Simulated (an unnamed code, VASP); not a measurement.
# Cross-check of TlCl between VASP and the unnamed code, part 2 of 2

Aim: how closely do two programs agree when they are given the same cell, functional and k mesh?  The cell comes out of the VASP series on this material, whose earlier steps may have relaxed, scaled or displaced it; both programs get it as it stands.

VASP 6.6.1 and the unnamed code.

So far. Step 2 (VASP: band structure, LDA, spin-orbit coupling): The run ends at a pressure of -2.70 GPa.

**4. Differences**

Known differences besides the PAW data sets themselves: spin-orbit coupling enters by fully relativistic files in the unnamed code and inside the spheres in VASP; the two LDA forms differ slightly; the cutoff is 420 eV in the unnamed code and 400 eV in VASP; the unnamed code makes its cores anew for this functional, VASP keeps those of its LDA data sets. Total energies have different zeros and are not compared.

The two programs side by side:

```tsv
quantity	unnamed code	VASP	difference
pressure (GPa)	-2.71	-2.70	-0.01
gap over the path points (eV)	1.954	1.989	-0.035
```

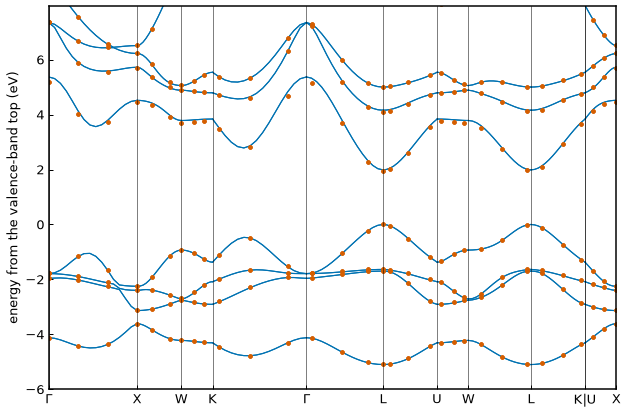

Bands from VASP (lines) and levels from the unnamed code (dots). Dots without a line are higher empty bands that the VASP plot leaves out.

Levels at points of the path, from each program's valence-band top (eV; 8 filled, then empty):

```tsv
k (reciprocal lattice)	unnamed code	VASP
0.000 0.000 0.000	-4.13 -4.13 -1.95 -1.95 -1.77 -1.77 -1.77 -1.77 5.20 5.20 7.36 7.36 7.36 7.36	-4.12 -4.12 -1.96 -1.96 -1.79 -1.79 -1.79 -1.79 5.37 5.37 7.35 7.35 7.35 7.35
0.167 0.000 0.167	-4.42 -4.42 -2.01 -2.01 -1.87 -1.87 -1.15 -1.15 4.04 4.04 5.87 5.87 6.68 6.68	-4.42 -4.42 -2.02 -2.02 -1.89 -1.89 -1.16 -1.16 4.13 4.13 5.90 5.90 6.67 6.67
0.333 0.000 0.333	-4.37 -4.37 -2.26 -2.26 -2.10 -2.10 -1.66 -1.66 3.73 3.73 5.54 5.54 6.45 6.45	-4.37 -4.37 -2.27 -2.27 -2.12 -2.12 -1.66 -1.66 3.79 3.79 5.59 5.59 6.43 6.43
0.500 0.000 0.500	-3.62 -3.62 -3.12 -3.12 -2.38 -2.38 -2.23 -2.23 4.45 4.45 5.70 5.70 6.24 6.24	-3.61 -3.61 -3.13 -3.13 -2.40 -2.40 -2.25 -2.25 4.52 4.52 5.72 5.72 6.22 6.22
0.500 0.083 0.583	-3.84 -3.84 -3.06 -3.06 -2.37 -2.37 -1.91 -1.91 4.34 4.34 5.37 5.37 5.84 5.84	-3.83 -3.83 -3.08 -3.08 -2.39 -2.39 -1.93 -1.93 4.42 4.42 5.36 5.36 5.82 5.82
0.500 0.183 0.683	-4.15 -4.15 -2.88 -2.88 -2.55 -2.55 -1.15 -1.15 3.90 3.90 4.99 4.99 5.18 5.18	-4.15 -4.15 -2.90 -2.90 -2.57 -2.57 -1.16 -1.16 3.98 3.98 4.97 4.97 5.16 5.16
0.500 0.250 0.750	-4.22 -4.22 -2.75 -2.75 -2.69 -2.69 -0.92 -0.92 3.70 3.70 4.90 4.90 5.08 5.08	-4.22 -4.22 -2.76 -2.76 -2.71 -2.71 -0.93 -0.93 3.79 3.79 4.89 4.89 5.06 5.06
0.450 0.300 0.750	-4.25 -4.25 -2.83 -2.83 -2.47 -2.47 -1.04 -1.04 3.73 3.73 4.85 4.85 5.23 5.23	-4.25 -4.25 -2.84 -2.84 -2.49 -2.49 -1.05 -1.05 3.81 3.81 4.84 4.84 5.21 5.21
0.408 0.342 0.750	-4.29 -4.29 -2.88 -2.88 -2.19 -2.19 -1.26 -1.26 3.76 3.76 4.81 4.81 5.45 5.45	-4.29 -4.29 -2.89 -2.89 -2.20 -2.20 -1.27 -1.27 3.83 3.83 4.80 4.80 5.45 5.45
0.350 0.350 0.700	-4.45 -4.45 -2.80 -2.80 -1.97 -1.97 -1.12 -1.12 3.47 3.47 4.71 4.71 5.38 5.38	-4.45 -4.45 -2.82 -2.82 -1.99 -1.99 -1.12 -1.12 3.53 3.53 4.71 4.71 5.38 5.38
```

Among the levels compared (up to four filled and three empty ones at each point), filled levels agree within 23 meV and empty ones within 169 meV. The unnamed code's pressure holds a Pulay correction of 0.02 GPa; VASP's holds none.

**5. Looking for the cause**

An all-electron run, which needs no data sets, serves as referee.

```tsv
run	difference in gap over the path points (eV)
as above	-0.035
The unnamed code's all-electron LAPW method	-0.036
```

The further unnamed-code run took 99 s on 2 threads of Arm Neoverse N1, shared host.

**6. VASP: single point, LDA, spin-orbit coupling**

A single point gives forces, pressure and levels at one fixed geometry, so differences don't come from the geometry; what else differs is listed under the comparison.

INCAR reads:

```
SYSTEM = TlCl
PREC = Accurate
ENCUT = 400
EDIFF = 1E-08
NELM = 100
ISMEAR = 0
SIGMA = 0.02
LREAL = .FALSE.
ALGO = Normal
GGA = CA
LNONCOLLINEAR = .TRUE.
MAGMOM = 0 0 0 0 0 0
NBANDS = 32
GGA_COMPAT = .FALSE.
LASPH = .TRUE.
LSORBIT = .TRUE.
LORBIT = 11
LWAVE = .FALSE.
LCHARG = .FALSE.
KPAR = 4
```

POSCAR reads:

```
TlCl
1.0
    0.0000000000      3.2195510000      3.2195510000
    3.2195510000      0.0000000000      3.2195510000
    3.2195510000      3.2195510000      0.0000000000
Tl Cl
1 1
Direct
    0.0000000000      0.0000000000      0.0000000000
    0.5000000000      0.5000000000      0.5000000000
```

KPOINTS reads:

```
Automatic mesh
0
Gamma
8 8 8
0 0 0
```

KPOINTS_OPT reads:

```
points round the band edges
26
Reciprocal
  0.5000000000   0.0000000000   0.0000000000 1
  0.5000000000   0.0000000000   0.0000000000 1
  0.5000000000  -0.0040992596  -0.0040992596 1
  0.5000000000   0.0040992596   0.0040992596 1
  0.4959007404   0.0000000000  -0.0040992596 1
  0.5040992596   0.0000000000   0.0040992596 1
  0.4959007404  -0.0040992596   0.0000000000 1
  0.5040992596   0.0040992596   0.0000000000 1
  0.5000000000  -0.0153722237  -0.0153722237 1
  0.5000000000   0.0153722237   0.0153722237 1
  0.4846277763   0.0000000000  -0.0153722237 1
  0.5153722237   0.0000000000   0.0153722237 1
  0.4846277763  -0.0153722237   0.0000000000 1
  0.5153722237   0.0153722237   0.0000000000 1
  0.5000000000  -0.0040992596  -0.0040992596 1
  0.5000000000   0.0040992596   0.0040992596 1
  0.4959007404   0.0000000000  -0.0040992596 1
  0.5040992596   0.0000000000   0.0040992596 1
  0.4959007404  -0.0040992596   0.0000000000 1
  0.5040992596   0.0040992596   0.0000000000 1
  0.5000000000  -0.0153722237  -0.0153722237 1
  0.5000000000   0.0153722237   0.0153722237 1
  0.4846277763   0.0000000000  -0.0153722237 1
  0.5153722237   0.0000000000   0.0153722237 1
  0.4846277763  -0.0153722237   0.0000000000 1
  0.5153722237   0.0153722237   0.0000000000 1
```

PAW data sets: Tl_d and Cl (LDA family, release 64).

Launch:

```sh
$ mpirun -np 4 vasp_ncl
```

Numbers of over 12 decimals in the logs are rounded to 6 here.

The program printed:

```text
[... set-up lines as in an earlier step ...]
 entering main loop
       N       E                     dE             d eps       ncg     rms          rms(c)
[... 12 cycles as in an earlier step ...]
DAV:  13    -0.708130563937E+01   -0.22851E-08   -0.28280E-06  2216   0.963E-03    0.725E-03
DAV:  14    -0.708130563932E+01    0.45020E-10   -0.16349E-06  2224   0.801E-03    0.114E-03
DAV:  15    -0.708130559861E+01    0.40716E-07   -0.18749E-07  2168   0.246E-03    0.110E-03
DAV:  16    -0.708130558928E+01    0.93303E-08   -0.96582E-08  2152   0.180E-03
   1 F= -.70813056E+01 E0= -.70813056E+01  d E =-.438185E-16  mag=    -0.0000    -0.0000    -0.0000
 Start KPOINTS_OPT (optional k-point list driver)
k-point batch [1-26\26]
       N       E                     dE             ncg
DAV:   1    -0.363290979487E+03   -0.12061E+05     1768
DAV:   2    -0.282605427044E+04   -0.24628E+04     1944
DAV:   3    -0.296883254056E+04   -0.14278E+03     2008
DAV:   4    -0.297022030156E+04   -0.13878E+01     1992
[...]
DAV:   8    -0.297024420960E+04   -0.74074E-06     2024
DAV:   9    -0.297024420963E+04   -0.30780E-07     1896
DAV:  10    -0.297024420963E+04   -0.18345E-08     1416
```

Parts of OUTCAR (step 6):

```text
  Total       -1.1243875     -1.1243875     -1.1243875     -0.0000000     -0.0000000     -0.0000000
  in kB      -26.9904832    -26.9904832    -26.9904832     -0.0000000     -0.0000000     -0.0000000
  external PRESSURE =     -26.9904832 kB  Pullay stress =       0.0000000 kB

 POSITION                                       TOTAL-FORCE (eV/Angst)
 -----------------------------------------------------------------------------------
      0.00000      0.00000      0.00000         0.000000     -0.000000      0.000000
      3.21955      3.21955      3.21955         0.000000      0.000000     -0.000000
 -----------------------------------------------------------------------------------
    total drift:                                0.000000      0.000000      0.000000

  FREE ENERGIE OF THE ION-ELECTRON SYSTEM (eV)
  ---------------------------------------------------
  free  energy   TOTEN  =        -7.0813055893 eV

  energy  without entropy=       -7.0813055893  energy(sigma->0) =       -7.08130559

 magnetization (x)
# of ion       s       p       d       tot
------------------------------------------
    1       -0.000   0.000   0.000  -0.000
    2        0.000   0.000   0.000   0.000
--------------------------------------------------
tot         -0.000   0.000   0.000  -0.000

 magnetization (y)
# of ion       s       p       d       tot
------------------------------------------
    1        0.000   0.000   0.000   0.000
    2        0.000   0.000   0.000   0.000
--------------------------------------------------
tot          0.000   0.000   0.000   0.000

 magnetization (z)
# of ion       s       p       d       tot
------------------------------------------
    1        0.000   0.000   0.000   0.000
    2       -0.000   0.000   0.000   0.000
--------------------------------------------------
tot         -0.000   0.000   0.000   0.000

[... 2 parts as in an earlier step ...]

[... 1 further part left out ...]
[key lines of the parts left out:]
E-fermi :   1.4306
```

The run ends at a pressure of -2.70 GPa.

**7. The unnamed code: single point, LDA, spin-orbit coupling**

The same cell, functional (in two slightly different forms), mesh and smearing now go to the unnamed code, which takes its cutoff from its data sets.

The cell comes out of the VASP series on this material, whose earlier steps may have relaxed, scaled or displaced it; both programs get it as it stands.

input.yaml reads:

```yaml
crystal:
  lattice:
    - [0.0, 3.219551, 3.219551]
    - [3.219551, 0.0, 3.219551]
    - [3.219551, 3.219551, 0.0]
  atoms:
    - { symbol: Tl, position: [0.0, 0.0, 0.0] }
    - { symbol: Cl, position: [0.5, 0.5, 0.5] }
hamiltonian:
  xc: lda
  pseudopotentials: { kind: paw_fr }
magnetization:
  noncollinear: true
  spin_orbit: true
kpoints:
  mp_grid: { grid: [8, 8, 8] }
scf:
  occupations: { method: gaussian, width: 0.02 }
  n_extra_bands: 8
output:
  forces: true
  stress: true
  eigenvalues: true
  write_density: true
  write_potential: true
  elf: true
  volumetric_format: npy
```

Launch:

```sh
$ dft run input.yaml --threads 2 --pin off --max-ram 4608MiB --backend cpu --events-out ev --progress --plain --runs-dir out
```

The program printed:

```text
[...]
Crystal: 2 atoms, lattice volume = 66.745 Å³
Basis set: ecut = 420 eV, 1291 PW (Γ)
Bands: 28, of which v1, the nominal top of the filled ones, is band 20 counted from 1 (19 counted from 0)
Symmetry: 48 space group operations + 48 with time reversal
[...]
k-points: 29 of 512
[...]
k-point 0: bands = [... 16 lower, 1.5821, 1.5821, 1.5821, 1.5821, 8.5522, 8.5522, 10.7145, 10.7145, ... 4 higher]
  k-point 1: bands = [... 16 lower, 1.6025, 1.6025, 1.8129, 1.8129, 8.0269, 8.0269, 9.6124, 9.6124, ... 4 higher]
  k-point 2: bands = [... 16 lower, 1.6544, 1.6544, 2.3891, 2.3891, 6.8926, 6.8926, 8.4233, 8.4233, ... 4 higher]
  k-point 28: bands = [... 16 lower, 0.6621, 0.6621, 2.4283, 2.4283, 7.0533, 7.0533, 8.2504, 8.2504, ... 4 higher]
[key lines of the parts left out:]
SCF converged after 7 iterations
Magnetization: |M| = 0.0000 μB,  M = (+0.0000, +0.0000, +0.0000) μB
Free energy (F): -12226.325029 eV
Fermi energy:    4.327331 eV
P = ⅓ Tr σ = -2.7138 GPa (-27.138 kbar)
```

Run time: 12 s. Hardware: 2 threads of Arm Neoverse N1, shared host; peak memory 0.45 GiB; 22 s of CPU time.

The run ends at a pressure of -2.71 GPa.

**8. Differences**

Both answers:

```tsv
quantity	unnamed code	VASP	difference
pressure (GPa)	-2.71	-2.70	-0.01
gap on the k mesh (eV)	1.954	1.989	-0.035
```

The unnamed code's pressure holds a Pulay correction of 0.02 GPa; VASP's holds none.

**9. Further runs**

An all-electron run, which needs no data sets, serves as referee.

```tsv
run	difference in gap on the k mesh (eV)
as above	-0.035
The unnamed code's all-electron LAPW method	-0.035
```

The further unnamed-code run took 70 s on 2 threads of Arm Neoverse N1, shared host.

**10. What came out**

```json
{
  "difference in gap over the path points (band structure, LDA, spin-orbit coupling)": "-0.035 eV",
  "difference in gap on the k mesh (single point, LDA, spin-orbit coupling)": "-0.035 eV"
}
```

What this shows: The difference in gap over the path points is -0.035 eV (band structure, LDA, spin-orbit coupling), within the 0.08 eV picked in this series as the mark of a large difference. For band structure, LDA, spin-orbit coupling: no further run halves the difference in gap over the path points; only the unnamed code's side was varied. The all-electron run, which needs no data set, lies 0.036 eV from VASP and 1.0e-3 eV from the unnamed code's PAW result, so it sides with the unnamed code. For single point, LDA, spin-orbit coupling: no further run halves the difference in gap on the k mesh; only the unnamed code's side was varied. The all-electron run, which needs no data set, lies 0.035 eV from VASP and 9.6e-4 eV from the unnamed code's PAW result, so it sides with the unnamed code. 3 further runs on this material are not shown. How closely two codes agree says nothing of how well the functional describes the real material.

[Lines on the potential files, build, host, timing and source positions are cut from VASP's logs without a mark.]

[Logs are printed without paths, hosts, clocks, repeated set-up lines and the standing remarks that a program may print on its own settings, such as how far it seeks lower states.]

[Hosts, paths, dates, database ids (printed as entryN), source tags and the programs' standing remarks are cut or masked in the printed files.]
